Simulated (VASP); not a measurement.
# MoS₂, MoSe₂ and MoTe₂ side by side

MoS₂, MoSe₂ and MoTe₂ in one structure type (P6₃/mmc), each from a PBE calculation by VASP. They differ in one element alone, S, Se and Te, which stand in one column of the periodic table. Each panel has its zero at its own valence-band top.

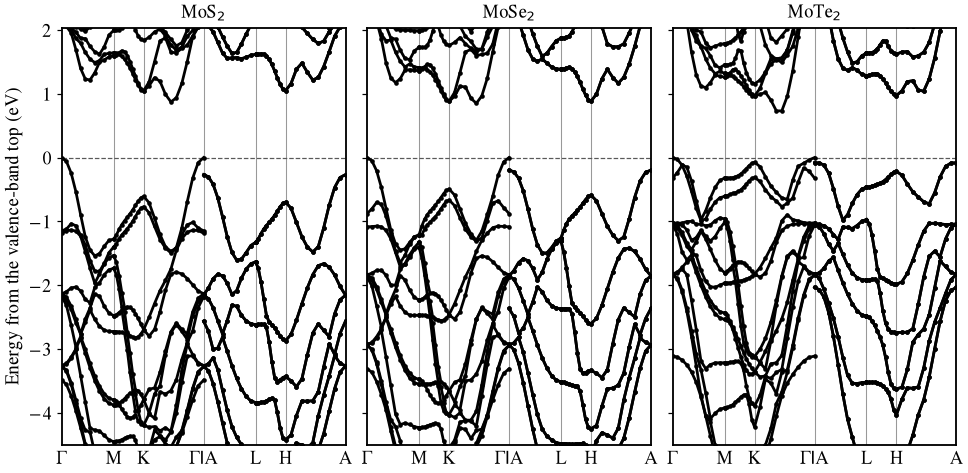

| compound | a (Å) | gap on the path (eV) | kind | valence top | conduction bottom |
| --- | --- | --- | --- | --- | --- |
| MoS₂ | 3.17 | 0.87 | indirect | Γ | between K and Γ (about 45 % of the way from K) |
| MoSe₂ | 3.29 | 0.85 | indirect | Γ | between K and Γ (about 45 % of the way from K) |
| MoTe₂ | 3.52 | 0.73 | indirect | Γ | between K and Γ (about 36 % of the way from K) |

From MoS₂ to MoTe₂ the gap falls at each step, from 0.87 to 0.73 eV. All three gaps are indirect on this path. Spin–orbit coupling is left out, which matters most for the heaviest of them.

Wall times of the underlying runs (VASP, SCF and bands, PBE, 6 atoms, k-mesh 6×6×2, cutoff 370 eV), on shared hosts:

| formula | hardware | wall time |
| --- | --- | --- |
| MoS2 | 8 MPI ranks of Intel Xeon Platinum 8488C (Sapphire Rapids) | 32 s |
| MoSe2 | 8 MPI ranks of Intel Xeon Platinum 8559C (Emerald Rapids) | 35 s |
| Te2Mo | 8 MPI ranks of Intel Xeon Platinum 8259CL at 2.50GHz (Skylake/Cascade Lake) | 62 s |
